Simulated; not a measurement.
# Be2I: what a guessed cell relaxes into

The task: take a trial cell of Be2I to zero force and stress.

Program: an electronic-structure code. Level of theory: DFT PBE, scalar-relativistic, plane waves, PAW. These are calculated values, not measurements.

**1. The structure to begin with**

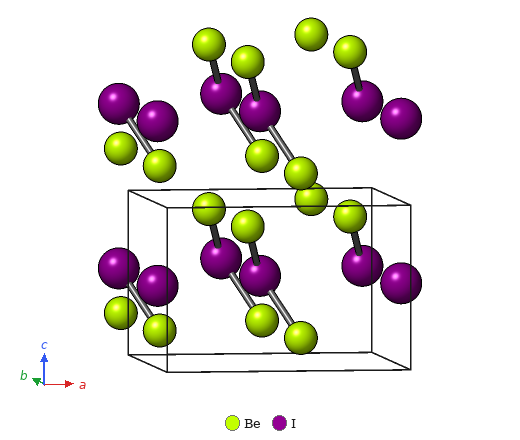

The starting structure, seen slightly off an axis (beryllium green, iodine purple). 1×2×2 cells are drawn. The cell drawn here is the conventional one.

Structure file:

```
Be I
1.0
     3.51811   -1.90145    0.00000
     3.51811    1.90145    0.00000
    -0.12742    0.00000    4.59670
Be I
2 1
Direct
  0.01409 0.76786 0.84024
  0.23214 0.98591 0.15976
  0.75378 0.24622 0.50000
```

The cell is invented: species swapped into a database cell of TeSe2 (C2, No. 5), with I on the Te sites and Be on the Se sites. Lengths come from tabulated atomic sizes and are only a guess.

**2. Probe: one point on a coarse mesh**

Contents of input.yaml:

```yaml
crystal:
  lattice:
    - [3.51811343, -1.90145336, 0.0]
    - [3.51811343, 1.90145336, 0.0]
    - [-0.12742355, 0.0, 4.59670113]
  atoms:
    - { symbol: Be, position: [0.01408546, 0.76786292, 0.84024209] }
    - { symbol: Be, position: [0.23213708, 0.98591454, 0.15975791] }
    - { symbol: I, position: [0.75377846, 0.24622154, 0.5] }
basis:
  ecutwfc: 420
kpoints:
  mp_grid: { grid: [6, 6, 4] }
hamiltonian:
  xc: pbe
scf:
  occupations: { method: gaussian, width: 0.1 }
  lower_state_search: "off"
output:
  forces: true
  stress: true
  eigenvalues: true
```

The run is started by

```console
$ dft run input.yaml --threads 1 --pin off --max-ram 2048MiB --backend cpu --events-out ev --progress --plain --runs-dir out
```

Output, shortened:

```text
[...]
SCF converged after 7 iterations
Free energy (F): -7694.993093 eV
[...]
E sigma→0 (E₀):  -7694.989745 eV
Entropy (-TS):   -0.006696 eV (-2.232 meV/atom)
Fermi energy:    7.436970 eV
[...]
--- Forces (eV/Å), atoms counted from 1 ---
  atom   1  Be    -0.82961468    -0.82632753     1.25293398
  atom   2  Be     0.82961468    -0.82632753    -1.25293398
  atom   3  I      0.00000000     1.65270572     0.00000000
[...]
--- Stress (GPa, compression-positive) ---
       -3.676019       0.000000      -1.140697
        0.000000       5.505579      -0.000000
       -1.140698      -0.000000      10.030212
  P = ⅓ Tr σ = 3.9533 GPa (39.533 kbar)
--- Band table (eV; the first three rows and the last of 47) ---
  k-point 0: bands = ["-39.8997", "-39.8885", "-39.8516", "-39.8411", "-39.8348", "-8.4141", "1.1776", "3.4654", "3.6272", "4.0328", "7.8444", "8.9066", "10.6257", "10.9681", "12.6586"]
[...]
```

Run time: 3.2 s. Hardware: 1 thread of Intel Xeon Platinum 8488C (Sapphire Rapids), shared host; peak memory 0.4 GiB.

The probe gives pressure 4.0 GPa, largest force 1.71 eV/Å, gap on this mesh none (metal). A guess like this is first relaxed loosely on the coarse mesh.

**3. Coarse relaxation**

Changes to input.yaml since step 2:

```diff
@@ -22 +22,6 @@
   eigenvalues: true
+relax:
+  adjacent_minimum: "off"
+  f_tol: 0.04
+  max_steps: 70
+  cell: { stress_tol: 0.4 }
```

The run is started by

```console
$ dft run input.yaml --threads 1 --pin off --max-ram 2048MiB --backend cpu --events-out ev --progress --plain --runs-dir out
```

Output:

```text
Warning: RAYON_NUM_THREADS=1 ignored (pool sized by the plan → 1); use --threads N
Engine: dft, x86_64-unknown-linux-gnu
Pseudopotentials: kind: paw
Pseudopotential: Be, paw, valence charge 2, recommended cutoff 420 eV (normal), Be.paw
Pseudopotential: I, paw, valence charge 17, recommended cutoff 420 eV (normal), I.paw
Functional definition: PBE
  parameter kappa = 0.804
  parameter beta = 0.06672455060314922
  exchange = pbe_x(kappa = kappa, mu = beta*pi^2/3)
  correlation = pbe_c(beta = beta)
Crystal: 3 atoms, lattice volume = 61.500 Å³
Basis set: ecut = 420 eV, 1209 PW (Γ), exchange–correlation on 54×54×64 points (8 copies of the dense FFT grid, shifted against one another)
Bands: 15, of which v1, the nominal top of the filled ones, is band 11 counted from 1 (10 counted from 0)
Symmetry: 2 space group operations
Space group: C2 (ITA 5), of the structure as read, at distance tolerance 3.9e-5 Å
k-points: 47 of 144 (time reversal used)
Non-local potential: Be, projectors of the file, l = 0: 2, l = 1: 2, l = 2: 1
Non-local potential: I, projectors of the file, l = 0: 2, l = 1: 2, l = 2: 2, l = 3: 2
PAW form: soft (Blöchl's): semilocal exchange-correlation on the pseudo side does not see the compensation charge
PAW one-centre angular grid: Be, 110 points (default); XC on 64 Gauss nodes
PAW one-centre angular grid: I, 590 points (default); XC on 64 Gauss nodes
Initial density: superposition of atomic densities (neutral atoms: chi_scale 0, normalization atom), corrected by the library's trained network
Initial wavefunctions: pseudopotential atomic-orbital guess
Functional: x = pbe(κ = 0.804, μ = 0.2195149727645171), c = pbe(β = 0.06672455060314922)
SCF iter   1: F=—  HF=-7694.997461 eV  |F-HF|=—  |Δ(HF+E_count)|=         —  Δρ=4.57e-3  dr2=1.87e-2  ethr=1.77e-3  ⟨swp⟩=6.5  Hψ=4446  notcnv=0
preconditioner: auto → Kerker (q_TF=auto, 2.281 Å⁻¹)  [metal: Δε(μ)=0.032 eV  Ē_g=7.234 eV  σ=0.100 eV  W_gap=0.18  n_scr=12 (ndim 8)  ℏωp=14.2 eV  f_vac=0.000  D(μ)=1.22/eV (n_scr^D=8)]
SCF iter   2: F=—  HF=-7694.994047 eV  |F-HF|=—  |Δ(HF+E_count)|=   3.41e-3  Δρ=2.55e-3  dr2=6.08e-3  ethr=8.92e-5  ⟨swp⟩=1.4  Hψ=1102  notcnv=0
SCF iter   3: F=—  HF=-7694.993167 eV  |F-HF|=—  |Δ(HF+E_count)|=   8.80e-4  Δρ=5.61e-4  dr2=2.81e-4  ethr=2.90e-5  ⟨swp⟩=2.5  Hψ=880  notcnv=0
SCF iter   4: F=—  HF=-7694.993092 eV  |F-HF|=—  |Δ(HF+E_count)|=   7.54e-5  Δρ=2.54e-4  dr2=6.41e-5  ethr=1.34e-6  ⟨swp⟩=2.5  Hψ=1132  notcnv=0
SCF iter   5: F=—  HF=-7694.993093 eV  |F-HF|=—  |Δ(HF+E_count)|=   1.15e-6  Δρ=7.30e-5  dr2=5.65e-6  ethr=3.05e-7  ⟨swp⟩=2.6  Hψ=1212  notcnv=0
SCF iter   6: F=—  HF=-7694.993093 eV  |F-HF|=—  |Δ(HF+E_count)|=   6.73e-7  Δρ=2.63e-5  dr2=6.41e-7  ethr=2.69e-8  ⟨swp⟩=2.3  Hψ=899  notcnv=0
SCF iter   7: F=-7694.993093 eV  HF=-7694.993093 eV  |F-HF|=1.17e-8  |Δ(HF+E_count)|=   1.20e-7  Δρ=4.82e-6  dr2=3.07e-8  ethr=4.76e-10  ⟨swp⟩=7.3  Hψ=3273  notcnv=0
SCF 1 converged in 7 iterations: F = -7694.993093 eV  dr2 = 3.07e-8
relax step   1: F+E_penalty+E_count = -7694.99309322 eV  Δ(F+E_penalty+E_count) = +0.000e0 eV  max|allowed force component| = 1.653e0 eV/Å  Δτ_max = 0.0000 Å  P = +3.953 GPa  Ω = 61.500 Å³  (7 SCF iters, dr2 threshold 1.00e-7 eV, accepted)
Crystal: 3 atoms, lattice volume = 60.186 Å³
Basis set: ecut = 420 eV, 1163 PW (Γ), exchange–correlation on 54×54×64 points (8 copies of the dense FFT grid, shifted against one another)
Initial density: handed on by an earlier stage of this run
Initial wavefunctions: those handed on with the density
iter 1 solved again at ethr=3.12e-4 eV; its pass at ethr=3.10e-3 eV (dr2=6.56e-2 eV) is discarded
SCF iter   1: F=—  HF=-7695.591770 eV  |F-HF|=—  |Δ(HF+E_count)|=         —  Δρ=9.52e-3  dr2=6.60e-2  ethr=3.12e-4  ⟨swp⟩=1.1  Hψ=5655  notcnv=0
preconditioner: auto → Kerker (q_TF=auto, 2.289 Å⁻¹)  [metal: Δε(μ)=0.021 eV  Ē_g=9.066 eV  σ=0.100 eV  W_gap=0.12  n_scr=10 (ndim 8)  ℏωp=15.9 eV  f_vac=0.000  D(μ)=1.93/eV (n_scr^D=20)]
SCF iter   2: F=—  HF=-7695.579286 eV  |F-HF|=—  |Δ(HF+E_count)|=   1.25e-2  Δρ=5.14e-3  dr2=2.13e-2  ethr=3.12e-4  ⟨swp⟩=1.2  Hψ=727  notcnv=0
SCF iter   3: F=—  HF=-7695.574695 eV  |F-HF|=—  |Δ(HF+E_count)|=   4.59e-3  Δρ=7.48e-4  dr2=5.16e-4  ethr=1.01e-4  ⟨swp⟩=2.3  Hψ=935  notcnv=0
SCF iter   4: F=—  HF=-7695.574631 eV  |F-HF|=—  |Δ(HF+E_count)|=   6.36e-5  Δρ=2.61e-4  dr2=7.67e-5  ethr=2.46e-6  ⟨swp⟩=1.8  Hψ=824  notcnv=0
SCF iter   5: F=—  HF=-7695.574653 eV  |F-HF|=—  |Δ(HF+E_count)|=   2.21e-5  Δρ=7.63e-5  dr2=4.10e-6  ethr=3.65e-7  ⟨swp⟩=2.5  Hψ=1062  notcnv=0
SCF iter   6: F=—  HF=-7695.574654 eV  |F-HF|=—  |Δ(HF+E_count)|=   4.86e-7  Δρ=2.41e-5  dr2=3.66e-7  ethr=1.95e-8  ⟨swp⟩=2.7  Hψ=1209  notcnv=0
SCF iter   7: F=-7695.574654 eV  HF=-7695.574654 eV  |F-HF|=4.78e-9  |Δ(HF+E_count)|=   3.23e-8  Δρ=5.83e-6  dr2=3.36e-8  ethr=1.43e-9  ⟨swp⟩=6.1  Hψ=3224  notcnv=0
SCF 2 converged in 7 iterations: F = -7695.574654 eV  dr2 = 3.36e-8
relax step   2: F+E_penalty+E_count = -7695.57465370 eV  Δ(F+E_penalty+E_count) = -5.816e-1 eV  max|allowed force component| = 7.668e-1 eV/Å  Δτ_max = 0.1729 Å  P = +0.297 GPa  Ω = 60.186 Å³  energy of the carried Pulay correction = +1.687e-4 eV  (7 SCF iters, dr2 threshold 3.00e-7 eV, accepted)
Crystal: 3 atoms, lattice volume = 58.214 Å³
Basis set: ecut = 420 eV, 1139 PW (Γ), exchange–correlation on 54×54×64 points (8 copies of the dense FFT grid, shifted against one another)
iter 1 solved again at ethr=8.30e-4 eV; its pass at ethr=3.10e-3 eV (dr2=1.74e-1 eV) is discarded
SCF iter   1: F=—  HF=-7695.952710 eV  |F-HF|=—  |Δ(HF+E_count)|=         —  Δρ=1.38e-2  dr2=1.75e-1  ethr=8.30e-4  ⟨swp⟩=1.1  Hψ=5501  notcnv=0
preconditioner: auto → Kerker (q_TF=auto, 2.302 Å⁻¹)  [metal: Δε(μ)=0.034 eV  Ē_g=9.062 eV  σ=0.100 eV  W_gap=0.19  n_scr=10 (ndim 8)  ℏωp=16.1 eV  f_vac=0.000  D(μ)=1.49/eV (n_scr^D=8)]
SCF iter   2: F=—  HF=-7695.919477 eV  |F-HF|=—  |Δ(HF+E_count)|=   3.32e-2  Δρ=8.08e-3  dr2=6.14e-2  ethr=8.30e-4  ⟨swp⟩=1.4  Hψ=729  notcnv=0
preconditioner: auto → none  [insulator: Δε(μ)=0.321 eV  Ē_g=9.050 eV  σ=0.100 eV  W_gap=0.54  n_scr=10 (ndim 8)  ℏωp=16.1 eV  f_vac=0.000  D(μ)=1.63/eV (n_scr^D=8)  ε∞_Penn≈4.2]
SCF iter   3: F=—  HF=-7695.902735 eV  |F-HF|=—  |Δ(HF+E_count)|=   1.67e-2  Δρ=5.09e-4  dr2=1.67e-4  ethr=2.92e-4  ⟨swp⟩=2.0  Hψ=932  notcnv=0
SCF iter   4: F=—  HF=-7695.902768 eV  |F-HF|=—  |Δ(HF+E_count)|=   3.26e-5  Δρ=2.65e-4  dr2=1.04e-4  ethr=7.97e-7  ⟨swp⟩=2.1  Hψ=1243  notcnv=0
SCF iter   5: F=—  HF=-7695.902733 eV  |F-HF|=—  |Δ(HF+E_count)|=   3.43e-5  Δρ=4.72e-5  dr2=2.04e-6  ethr=4.94e-7  ⟨swp⟩=2.3  Hψ=1022  notcnv=0
SCF iter   6: F=-7695.902733 eV  HF=-7695.902733 eV  |F-HF|=1.68e-8  |Δ(HF+E_count)|=   3.96e-7  Δρ=1.20e-5  dr2=6.72e-8  ethr=1.43e-9  ⟨swp⟩=7.9  Hψ=3872  notcnv=0
SCF 3 converged in 6 iterations: F = -7695.902733 eV  dr2 = 6.72e-8
relax step   3: F+E_penalty+E_count = -7695.90273305 eV  Δ(F+E_penalty+E_count) = -3.281e-1 eV  max|allowed force component| = 3.457e-1 eV/Å  Δτ_max = 0.1950 Å  P = -0.900 GPa  Ω = 58.214 Å³  energy of the carried Pulay correction = +4.289e-4 eV  (6 SCF iters, dr2 threshold 3.00e-7 eV, accepted)
[... from here on, the SCF cycles and remarks between the steps are left out ...]
relax step   4: F+E_penalty+E_count = -7695.99561820 eV  Δ(F+E_penalty+E_count) = -9.289e-2 eV  max|allowed force component| = 2.685e-1 eV/Å  Δτ_max = 0.0731 Å  P = +0.084 GPa  Ω = 56.609 Å³  energy of the carried Pulay correction = +6.471e-4 eV  (6 SCF iters, dr2 threshold 3.00e-7 eV, accepted)
relax step   5: F+E_penalty+E_count = -7696.03759906 eV  Δ(F+E_penalty+E_count) = -4.198e-2 eV  max|allowed force component| = 1.571e-1 eV/Å  Δτ_max = 0.1272 Å  P = +0.143 GPa  Ω = 56.878 Å³  energy of the carried Pulay correction = +6.101e-4 eV  (6 SCF iters, dr2 threshold 3.00e-7 eV, accepted)
relax step   6: F+E_penalty+E_count = -7696.06346969 eV  Δ(F+E_penalty+E_count) = -2.587e-2 eV  max|allowed force component| = 6.181e-2 eV/Å  Δτ_max = 0.0784 Å  P = +0.380 GPa  Ω = 56.933 Å³  energy of the carried Pulay correction = +6.025e-4 eV  (5 SCF iters, dr2 threshold 3.00e-7 eV, accepted)
relax step   7: F+E_penalty+E_count = -7696.07400976 eV  Δ(F+E_penalty+E_count) = -1.054e-2 eV  max|allowed force component| = 7.903e-2 eV/Å  Δτ_max = 0.0843 Å  P = +0.433 GPa  Ω = 57.458 Å³  energy of the carried Pulay correction = +5.310e-4 eV  (5 SCF iters, dr2 threshold 3.00e-7 eV, accepted)
relax step   8: F+E_penalty+E_count = -7696.08936092 eV  Δ(F+E_penalty+E_count) = -1.535e-2 eV  max|allowed force component| = 2.039e-1 eV/Å  Δτ_max = 0.1941 Å  P = +0.072 GPa  Ω = 58.700 Å³  energy of the carried Pulay correction = +3.639e-4 eV  (6 SCF iters, dr2 threshold 3.00e-7 eV, accepted)
relax step   9: F+E_penalty+E_count = -7696.09987384 eV  Δ(F+E_penalty+E_count) = -1.051e-2 eV  max|allowed force component| = 7.764e-2 eV/Å  Δτ_max = 0.1516 Å  P = -0.386 GPa  Ω = 59.503 Å³  energy of the carried Pulay correction = +2.578e-4 eV  (6 SCF iters, dr2 threshold 3.00e-7 eV, accepted)
relax step  10: F+E_penalty+E_count = -7696.11655705 eV  Δ(F+E_penalty+E_count) = -1.668e-2 eV  max|allowed force component| = 3.138e-2 eV/Å  Δτ_max = 0.0400 Å  P = -0.180 GPa  Ω = 59.145 Å³  energy of the carried Pulay correction = +3.049e-4 eV  (5 SCF iters, dr2 threshold 3.00e-7 eV, accepted)
relax step  11: F+E_penalty+E_count = -7696.12596446 eV  Δ(F+E_penalty+E_count) = -9.407e-3 eV  max|allowed force component| = 2.620e-2 eV/Å  Δτ_max = 0.0674 Å  P = -0.004 GPa  Ω = 58.933 Å³  energy of the carried Pulay correction = +3.330e-4 eV  (5 SCF iters, dr2 threshold 3.00e-7 eV, accepted)
relax step  12: F+E_penalty+E_count = -7696.13178431 eV  Δ(F+E_penalty+E_count) = -5.820e-3 eV  max|allowed force component| = 8.881e-2 eV/Å  Δτ_max = 0.0648 Å  P = +0.410 GPa  Ω = 58.435 Å³  energy of the carried Pulay correction = +3.993e-4 eV  (6 SCF iters, dr2 threshold 3.00e-7 eV, accepted)
relax step  13: F+E_penalty+E_count = -7696.13567166 eV  Δ(F+E_penalty+E_count) = -3.887e-3 eV  max|allowed force component| = 3.940e-2 eV/Å  Δτ_max = 0.0329 Å  P = +0.029 GPa  Ω = 59.194 Å³  energy of the carried Pulay correction = +2.985e-4 eV  (5 SCF iters, dr2 threshold 3.00e-7 eV, accepted)
Basis set: ecut = 420 eV, 1149 PW (Γ), exchange–correlation on 54×54×72 points (8 copies of the dense FFT grid, shifted against one another)
Initial wavefunctions: pseudopotential atomic-orbital guess (no wavefunctions were taken with the density)
iter 1 solved again at ethr=1.39e-6 eV; its pass at ethr=3.10e-3 eV (dr2=2.93e-4 eV) is discarded
SCF iter   1: F=—  HF=-7696.134141 eV  |F-HF|=—  |Δ(HF+E_count)|=         —  Δρ=5.01e-4  dr2=3.48e-6  ethr=1.39e-6  ⟨swp⟩=2.9  Hψ=6087  notcnv=0
preconditioner: auto → Kerker (q_TF=auto, 2.296 Å⁻¹)  [metal: Δε(μ)=0.025 eV  Ē_g=9.111 eV  σ=0.100 eV  W_gap=0.14  n_scr=12 (ndim 8)  ℏωp=16.0 eV  f_vac=0.000  D(μ)=1.27/eV (n_scr^D=8)]
SCF iter   2: F=—  HF=-7696.135139 eV  |F-HF|=—  |Δ(HF+E_count)|=   9.98e-4  Δρ=2.54e-4  dr2=8.91e-7  ethr=1.66e-8  ⟨swp⟩=2.1  Hψ=977  notcnv=0
SCF iter   3: F=—  HF=-7696.135480 eV  |F-HF|=—  |Δ(HF+E_count)|=   3.41e-4  Δρ=1.06e-5  dr2=1.71e-8  ethr=4.24e-9  ⟨swp⟩=2.0  Hψ=823  notcnv=0
SCF iter   4: F=—  HF=-7696.135480 eV  |F-HF|=—  |Δ(HF+E_count)|=   5.25e-7  Δρ=1.85e-6  dr2=4.83e-9  ethr=9.14e-12  ⟨swp⟩=6.3  Hψ=3021  notcnv=0
SCF iter   5: F=-7696.135480 eV  HF=-7696.135480 eV  |F-HF|=9.64e-11  |Δ(HF+E_count)|=   1.02e-9  Δρ=5.49e-7  dr2=4.11e-10  ethr=9.14e-12  ⟨swp⟩=4.5  Hψ=2169  notcnv=0
SCF 14 converged in 5 iterations: F = -7696.135480 eV  dr2 = 4.11e-10
relax step  14: F+E_penalty+E_count = -7696.13548012 eV  Δ(F+E_penalty+E_count) = +1.915e-4 eV  max|allowed force component| = 3.942e-2 eV/Å  Δτ_max = 0.0000 Å  P = +0.027 GPa  Ω = 59.194 Å³  stress off target by 3.08e-1 GPa  SCF on the basis re-selected at this cell (its energy is not comparable with the rows above)  (5 SCF iters)
basis re-selected at this cell: Δ(F+E_penalty+E_count) = +1.915e-4 eV, ΔP = -0.002 GPa vs the last step (what re-selecting the basis moved, of the pressure what is left beyond the Pulay correction that the steps carried, after the strain that the cell walked since its last selection, with what the two solves' SCF thresholds leave and, on support functions, any second-order correction that the steps lacked; it is no measure of the basis error at this ecutwfc). The dense FFT grid was sized anew with the basis: this SCF ran on 27×27×36 points, the steps before it on 27×27×32, so part of this shift can come from that change (see relax.cell in the input reference). This SCF's stress stands 3.08e-1 GPa from its target on what of the cell is left free (relax.cell.stress_tol is 4.00e-1 GPa) and its largest allowed force component is 3.94e-2 eV/Å (relax.f_tol is 4.00e-2 eV/Å): within both
SCF converged after 5 iterations
Free energy (F): -7696.135480 eV
Harris-Foulkes:  -7696.135480 eV  (|F-HF|=9.64e-11)
Internal energy: -7696.129130 eV  (E = F + TS)
E sigma→0 (E₀):  -7696.132305 eV
Entropy (-TS):   -0.006350 eV (-2.117 meV/atom)
Fermi energy:    7.483134 eV
--- Per-component energies (eV) ---
  E_band       = -374.325455
  E_kinetic    = 221.908337
  E_local      = -2148.946491  (includes V_loc(G=0)·N_el)
  E_nonlocal   = -80.580654
  E_hartree    = 1108.907744
  E_xc         = -163.909001
  E_vxc        = -165.511220  (∫ρ·V_xc dr)
  E_paw        = -4935.117606  (= ΣΔE_a)
  E_vpaw       = -419.011045  (= ΣTr[D̂ρ^β])
  E_aug_tail   = -0.000002  (compensation charges beyond the density's cutoff)
  E_ewald      = -1698.391456
  E_smearing   = -0.006350  (= −TS)
  E_closure    = -0.000000  (closes the sum)
  Σ components = -7696.135480   (vs F -7696.135480, Δ=0.00e0)
--- Forces (eV/Å), atoms counted from 1 ---
  atom   1  Be     0.00907506     0.00642017    -0.03942048
  atom   2  Be    -0.00907506     0.00642017     0.03942048
  atom   3  I      0.00000000    -0.01284004     0.00000000
  max |Σ_I F_I| component: 3.02e-7 eV/Å
--- Stress (GPa, compression-positive) ---
        0.159298       0.000000       0.187386
        0.000000       0.155868       0.000000
        0.187386       0.000000      -0.233344
  P = ⅓ Tr σ = 0.0273 GPa (0.273 kbar)
--- Band table (eV; the first three rows and the last of 47) ---
  k-point 0: bands = ["-39.2145", "-39.2140", "-39.1613", "-39.1548", "-39.1449", "-7.7512", "1.6356", "3.1868", "4.3016", "5.5923", "9.7905", "9.9441", "11.9474", "12.3193", "13.2443"]
  k-point 1: bands = ["-39.2145", "-39.2140", "-39.1613", "-39.1548", "-39.1449", "-7.7008", "0.4624", "4.4321", "5.0256", "5.6333", "9.6390", "9.7926", "10.9061", "12.1218", "13.4352"]
  k-point 2: bands = ["-39.2145", "-39.2140", "-39.1613", "-39.1548", "-39.1449", "-7.6484", "-0.1654", "4.5845", "5.6725", "6.8454", "8.6805", "9.4764", "10.7309", "12.3330", "13.0063"]
  k-point 46: bands = ["-39.2149", "-39.2122", "-39.1591", "-39.1548", "-39.1453", "-6.7498", "0.2166", "1.6328", "3.5683", "4.7762", "8.5249", "10.4170", "11.4821", "11.6966", "12.8457"]
--- Relaxed structure (13 steps of the walk, 13 accepted, 1 SCFs on fresh bases) ---
  F+E_penalty+E_count = -7696.13548012 eV   max|allowed force component| = 3.942e-2 eV/Å   (the final SCF, on the basis selected at the relaxed cell)
  cell:  # Å, volume = 59.1944 Å³
    - [3.390846047217145, -1.8096143392947182, 0.025593794380096284]
    - [3.390846047217145, 1.8096143392947182, 0.02559379438009622]
    - [-0.08937364401349054, -7.529294591124114e-17, 4.822760652099661]
  atoms:
    - { symbol: Be, position: [-0.16890804093748665, 0.6647682333321902, 0.8670931984668198] }
    - { symbol: Be, position: [0.3352317666678096, 1.1689080409374866, 0.1329068015331801] }
    - { symbol: I, position: [0.8336772742696771, 0.16632272573032306, 0.4999999999999999] }
```

Run time: 59 s. Hardware: 1 thread of Intel Xeon Platinum 8488C (Sapphire Rapids), shared host; peak memory 0.43 GiB.

The steps of the relaxation:

| step | E - E(step 1) (eV/cell) | largest force component (eV/Å) | pressure (GPa) | volume (Å³) |
| --- | --- | --- | --- | --- |
| 1 | 0.0000 | 1.6527 | 3.95 | 61.50 |
| 2 | -0.5816 | 0.7668 | 0.30 | 60.19 |
| 3 | -0.9096 | 0.3457 | -0.90 | 58.21 |
| 4 | -1.0025 | 0.2685 | 0.08 | 56.61 |
| 5 | -1.0445 | 0.1571 | 0.14 | 56.88 |
| 6 | -1.0704 | 0.0618 | 0.38 | 56.93 |
| 7 | -1.0809 | 0.0790 | 0.43 | 57.46 |
| 8 | -1.0963 | 0.2039 | 0.07 | 58.70 |
| 9 | -1.1068 | 0.0776 | -0.39 | 59.50 |
| 10 | -1.1235 | 0.0314 | -0.18 | 59.15 |
| 11 | -1.1329 | 0.0262 | 0.00 | 58.93 |
| 12 | -1.1387 | 0.0888 | 0.41 | 58.44 |
| 13 | -1.1426 | 0.0394 | 0.03 | 59.19 |
| 14 | -1.1424 | 0.0394 | 0.03 | 59.19 |

Step 1 is the start. Step 14 repeats the geometry before it on a plane-wave basis chosen anew for that cell, so its energy need not be comparable with the rows above.

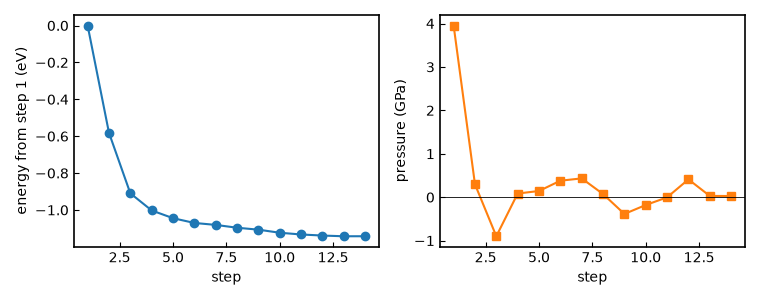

Energy and pressure along the relaxation.

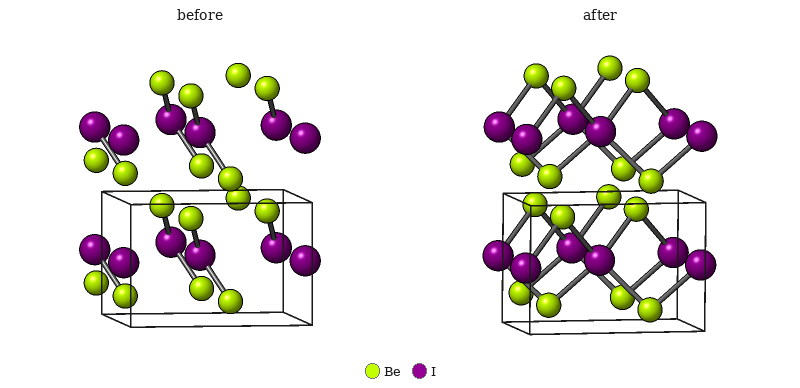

The structure before (left) and after (right) the relaxation, drawn at the same scale.

Lengths and angles in the start's conventional setting:

|  | before | after | change |
| --- | --- | --- | --- |
| a (Å) | 7.036 | 6.782 | -3.6 % |
| b (Å) | 3.803 | 3.619 | -4.8 % |
| c (Å) | 4.598 | 4.824 | +4.9 % |
| β (°) | 91.59 | 90.63 | -1.0 % |
| volume (Å³/atom) | 20.50 | 19.73 | -3.7 % |
| shortest distance (Å) | 2.095 | 2.218 | +5.9 % |
| space group (0.01 Å) | C2 | C2 | same |

Forces and stress were held to the start's 2 operations: a distortion of lower symmetry was not tested.

(Continued in part 2 of 2.)
